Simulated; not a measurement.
# Relaxation around a Be interstitial in Be₃N₂

A Be interstitial in Be₃N₂, a crystal with space group P6₃/mmc: charge state +2, in a supercell of 121 atoms. The atoms were relaxed with PBEsol.

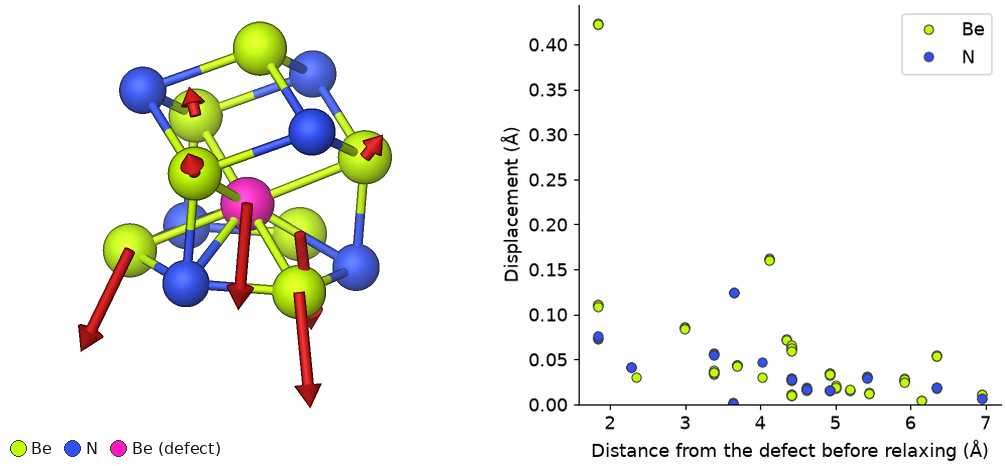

Left: the surroundings of the defect before relaxing, with arrows 4 times as long as the displacements. Right: how far each other atom moves.

The nearest neighbours of the Be atom are three N and six Be. Some of them move toward it and others away: N from 1.84 Å to 1.62 Å; Be from 1.84 Å to 1.97–2.16 Å. Be itself leaves the site's centre by 0.40 Å. The largest displacement of another atom is 0.42 Å; beyond 4.9 Å, half the shortest distance between a defect and its periodic image, no atom moves by more than 0.06 Å.

Run time: 79 s on 4 threads of Arm Neoverse V1, shared host (relaxation of atoms, PBEsol, Be73N48, 121 atoms, charge +2, k-mesh 1×1×1, cutoff 420 eV).
